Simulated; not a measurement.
# V_H (site 2) (−1) in a 72-atom cell of BeH2 (Ibam), part 2 of 2

How does the lattice of BeH2 (Ibam) respond to V_H (site 2) at charge −1, and which states lie at the filling edge? The model is a cell of 72 host atoms with 1 H taken out.

Plane-wave PAW DFT, PBEsol; relaxation and single points of a defect supercell at fixed charge in a uniform background.

So far: The starting structure; Relaxing the atoms, PBEsol.

## 3. Levels and charges at this geometry

Level of this step: plane-wave PAW DFT, PBEsol; single point of a charged defect supercell on the structure relaxed with PBEsol.

The relaxed structure is kept and the sampling changed to a 2×2×2 shifted mesh. This run also reports how far each state near the gap is spread.

The sampling is now a 2×2×2 shifted mesh.

qm1.point/input.yaml

```yaml
crystal:
  checkpoint: "../qm1.relax.run"
  host: checkpoint
total_charge: -1
basis:
  ecutwfc: 420
  xc_grid: 2
hamiltonian:
  xc: pbesol
kpoints:
  mp_grid: { grid: [2, 2, 2], shift: [0.5, 0.5, 0.5] }
scf:
  occupations: { method: fermi_dirac, width: 0.01 }
  max_iter: 100
output:
  forces: true
  eigenvalues: true
  charged_corrections:
    epsilon: [3.63, 3.74, 3.59]
    static_epsilon: [4.37, 5.16, 5.26]
    defect_position: [0.53931, 0.46069, 0.280419]
  eigenstates: { localisation: true }
  populations: true
  band_densities: [{ bands: [v1, v1] }, { bands: [c1, c1] }]
  write_density: true
  write_potential: true
  volumetric_format: npy
checkpoint:
  read: "../qm1.relax.run"
  write: "../qm1.point.run"
  compress: false
  write_wavefunctions: false
  write_every: 100000
```

The run is started by

```sh
> dft run input.yaml --threads 4 --pin off --max-ram 7536MiB --backend cpu --events-out ev --progress --plain --runs-dir out
```

Numbers of over 12 decimals in the logs are rounded to 6 here.

Output:

```text
[...]
crystal.checkpoint: the structure is that of <dir>, a `relax` run, at its step 7: its result, under pbesol at a charge of -1 e; 71 atoms read, 0 with a starting moment; crystal.structure_sha256 for this input is
[...]
Crystal: 71 atoms, lattice volume = 527.207 Å³
Basis set: ecut = 420 eV, 10305 PW (Γ), exchange–correlation on 160×120×144 points (8 copies of the dense FFT grid, shifted against one another)
Bands: 119, of which v1, the nominal top of the filled ones, is band 48 counted from 1 (47 counted from 0)
Symmetry: 1 space group operations
[...]
k-points: 4 of 8 (time reversal used)
[...]
iter 1 solved again at ethr=2.66e-6 eV; its pass at ethr=3.10e-3 eV (dr2=2.55e-3 eV) is discarded
[...]
SCF iter   5: F=-2902.726908 eV  HF=-2902.726908 eV  |F-HF|=1.79e-8  |Δ(HF+E_count)|=   4.39e-7  Δρ=1.81e-6  dr2=2.62e-8  ethr=1.04e-10  ⟨swp⟩=13.2  Hψ=2931  notcnv=0
SCF 1 converged in 5 iterations: F = -2902.726908 eV  dr2 = 2.62e-8
[...]
SCF converged after 5 iterations
Free energy (F): -2902.726908 eV
[...]
Internal energy: -2902.726908 eV  (E = F + TS)
E sigma→0 (E₀):  -2902.726908 eV
Fermi energy:    3.181566 eV
[...]
--- Forces (eV/Å), atoms counted from 1 ---
  atom   1  Be    -0.00651371     0.01802274     0.00053687
  atom   2  Be    -0.00084594     0.00552779     0.01771651
  [... 11 atoms left out ...]
  atom  14  Be    -0.02960940     0.07505182    -0.01718319
  [... 6 atoms left out ...]
  atom  21  Be     0.00703640    -0.02493437    -0.02284091
  [... 1 atom left out ...]
  atom  23  Be    -0.00241872    -0.04191440    -0.01199932
  [... 11 atoms left out ...]
  atom  35  H     -0.05242437    -0.02687618     0.01493841
  [... 5 atoms left out ...]
  atom  41  H      0.00000728    -0.01706120     0.00396046
  [... 1 atom left out ...]
  atom  43  H      0.03320671    -0.00847497     0.00269659
  [... 13 atoms left out ...]
  atom  57  H     -0.02751622     0.00030110     0.01955570
  [... 1 atom left out ...]
  atom  59  H     -0.05773247    -0.02208070    -0.00061261
  [... 5 atoms left out ...]
  atom  65  H     -0.01252577    -0.02895105     0.03042072
  [... 3 atoms left out ...]
  atom  69  H      0.01605503    -0.02001159    -0.00933206
  [... 2 atoms left out ...]
  max |Σ_I F_I| component: 2.11e-5 eV/Å
[...]
F Makov-Payne    = n/a  (the rows are of the electrons' constant alone; dft place-levels tells what screens the charge)
[...]
--- Band table (eV) ---
[...]
[... further k-points left out ...]
--- Löwdin populations: 71 sites ---
  site symbol       q [e]
     0     Be      0.6011
     1     Be      0.5843
  [... 11 atoms left out ...]
    13     Be      0.8851
  [... 6 atoms left out ...]
    20     Be      0.5937
  [... 1 atom left out ...]
    22     Be      0.9290
  [... 11 atoms left out ...]
    34      H      1.5949
  [... 5 atoms left out ...]
    40      H      1.5980
  [... 1 atom left out ...]
    42      H      1.5969
  [... 13 atoms left out ...]
    56      H      1.5801
  [... 1 atom left out ...]
    58      H      1.5955
  [... 5 atoms left out ...]
    64      H      1.5921
  [... 3 atoms left out ...]
    68      H      1.5887
  [... 2 atoms left out ...]
  spilling = 0.068064 (of n_electrons = 96.000000)
--- Band densities, each state counted as filled ---
  window                                       electrons  max residual (eV)  cut levels
  bands: [v1, v1]                               2.000000             3.5e-9           0
  bands: [c1, c1]                               2.000000             3.2e-4           0
```

Elapsed: 17 s, on 4 threads of Arm Neoverse V1, shared host; peak memory 1.5 GiB.

In the SCF lines HF is the Harris–Foulkes energy and dr2 the Hartree energy of the density residual, in eV; the loop may stop once dr2 is under the threshold and the program's other checks hold. Hψ counts applications of the Hamiltonian.

Under PBEsol at a 2×2×2 shifted mesh the largest force component on this structure is 0.10 eV/Å.

From eigenstates.tsv, first k-point; energies on the run's zero. The participation number counts the atoms that a state is spread over, of 71; bands count from 0.

```csv
spin,band,energy (eV),occupation,participation,largest share on,share
both,42,-1.643,2.00,41.0,H65,0.06
both,43,-1.600,2.00,43.7,H39,0.05
both,44,-1.503,2.00,48.7,H65,0.04
both,45,-1.391,2.00,24.8,H69,0.12
both,46,-1.123,2.00,28.2,H43,0.13
both,47,1.878,2.00,7.3,Be23,0.26
both,48,4.500,0.00,56.0,H54,0.03
both,49,4.647,0.00,62.8,Be24,0.03
both,50,4.752,0.00,64.7,H58,0.02
both,51,4.776,0.00,66.9,H61,0.02
both,52,4.852,0.00,60.5,Be12,0.04
```

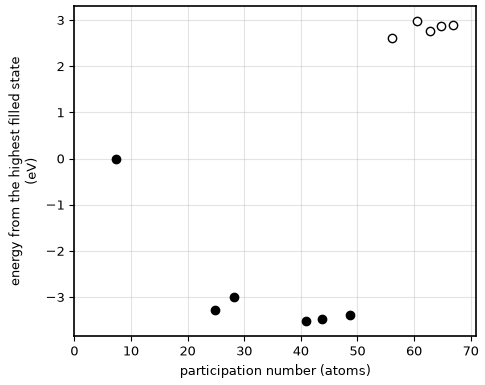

States next to the filling edge at the first k-point: energy against spread. Filled marks are occupied, open marks empty.

Under PBEsol at the first k-point of a 2×2×2 shifted mesh, the highest filled state is spread over 7 of 71 atoms, and the lowest empty one, 2.62 eV above it, is spread over 56 of 71 atoms.

Löwdin populations of the atoms near the centre, and their excess over far atoms of the same element, which can also hold differences between inequivalent host sites (the log counts sites from 0):

```csv
atom,distance from the centre (Å),electrons,excess
Be14,1.28,0.885,0.306
Be23,1.32,0.929,0.350
H41,2.26,1.598,0.007
H65,2.28,1.592,0.001
H69,2.32,1.589,-0.003
H59,2.35,1.595,0.004
H43,2.36,1.597,0.006
H35,2.37,1.595,0.004
```

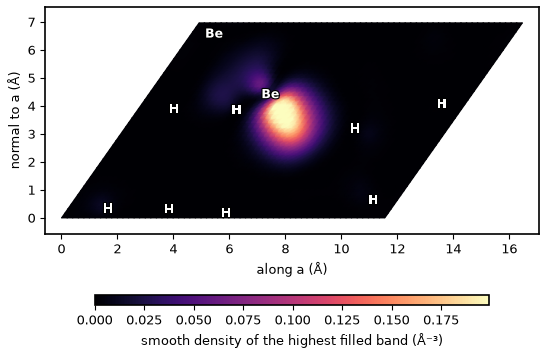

Smooth density of the highest filled band in the ab plane at fractional z = 0.280, through the centre, with atoms of Be and H within 0.45 Å of it.

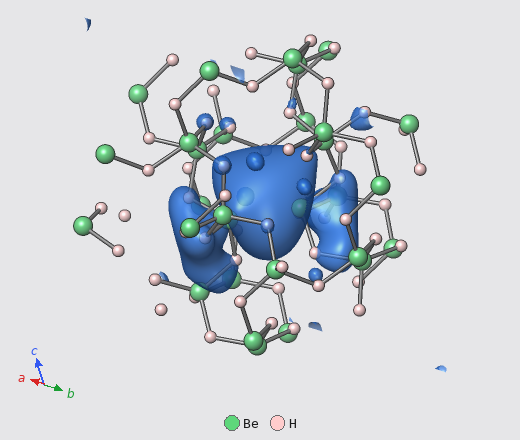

Surface of smooth density of the highest filled band = 0.013 Å⁻³, which holds about 70 % of the integral of its size. Atoms within 5.5 Å of the centre are drawn. Bonds to atoms that aren't drawn are left out.

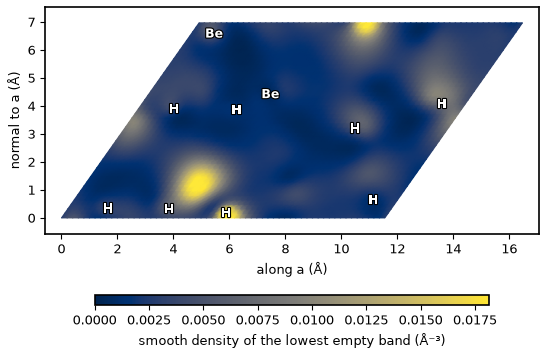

Smooth density of the lowest empty band in the ab plane at fractional z = 0.280, through the centre, with atoms of Be and H within 0.45 Å of it.

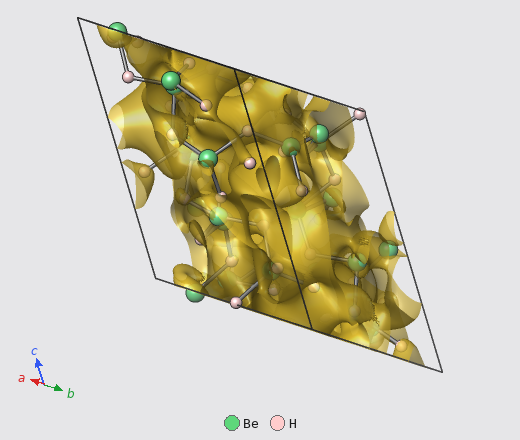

Surface of smooth density of the lowest empty band = 0.0034 Å⁻³, which holds about 70 % of the integral of its size. Bonds to atoms that aren't drawn are left out.

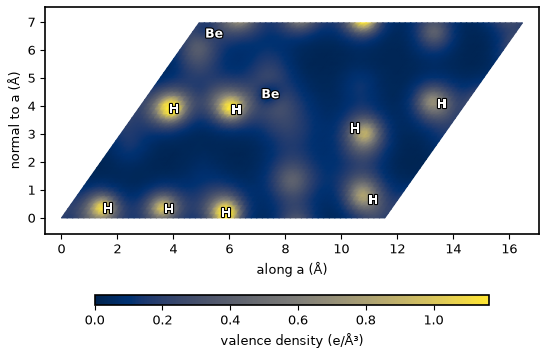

Valence density in the ab plane at fractional z = 0.280, through the centre, with atoms of Be and H within 0.45 Å of it. It is the smooth field of the valence electrons, not physical close to the nuclei.

From the caveats of place-levels on the PBEsol run of this state at a 2×2×2 shifted mesh, each cut to its opening words:

- charge −1: it parts from the run at its places by a charge that spreads by about 1.3 Å along one vector (1.1 Å or more is wide), by its potential at epsilon [3.63, 3.74, [...]
- charge −1: its alignment with the host at atomic sites is doubtful: the mean over the far sites moves by -0.0854 eV from their farther parts to their nearer, more than [...]
- charge −1: its displacements don't fall off away from the defect: farther atoms stand 0.029 Å off the host's places

## 4. Summary of results

| Quantity | Value |
| --- | --- |
| charge | −1 |
| total moment | none, the run has no spin polarisation |
| energy gained in the first finished relaxation of this state as set up | 1.04 eV, from the randomly displaced start |
| largest displacement from the ideal sites | 0.18 Å |
| atoms nearest to the centre | Be 1.28, Be 1.32, H 2.26, H 2.28, H 2.32, H 2.35, H 2.36, H 2.37, Be 2.38 Å |
| highest filled state at the first k-point | spread over 7 of 71 atoms |
| lowest empty state at the first k-point | 2.62 eV above it, spread over 56 of 71 atoms |

**Reading.** At charge −1 the cell relaxes by 1.04 eV from its start (a figure that depends in part on that start) in its first finished relaxation; after the last one (PBEsol) atoms stand up to 0.18 Å from the ideal sites; at the first k-point the highest filled state is spread over 7 of 71 atoms and the lowest empty one lies 2.62 eV above it. place-levels (PBEsol) holds charge −1 at 0 μB, and puts (0/−1) at 3.52 eV above the valence top, with a gap of 4.83 eV. The energy fell by 1.038 eV from the randomly displaced start; against the sites as typed, Be21 ends farthest off, by 0.18 Å. Against a neutral run at the same places, place-levels reads the difference in charge as wide (1.28 Å where it is widest against the cell, wide from 1.13 Å); the carrier so read can be that of either run. Keep in mind: the images are only 8.0 Å apart; PBEsol makes the gap too small and tends to spread out bound carriers.

[Logs are printed without paths, hosts, clocks, repeated set-up lines and the standing remarks that a program may print on its own settings, such as how far it seeks lower states.]

[Hosts, paths, dates, database ids (printed as entryN), source tags and the programs' standing remarks are cut or masked in the printed files.]

[A defect's name tells the site on which it was built; relaxed atoms can leave that site.]

[For some hosts the program warned that the k-mesh of the response run may be too coarse for force constants and the static dielectric constant; such warnings are not shown here.]
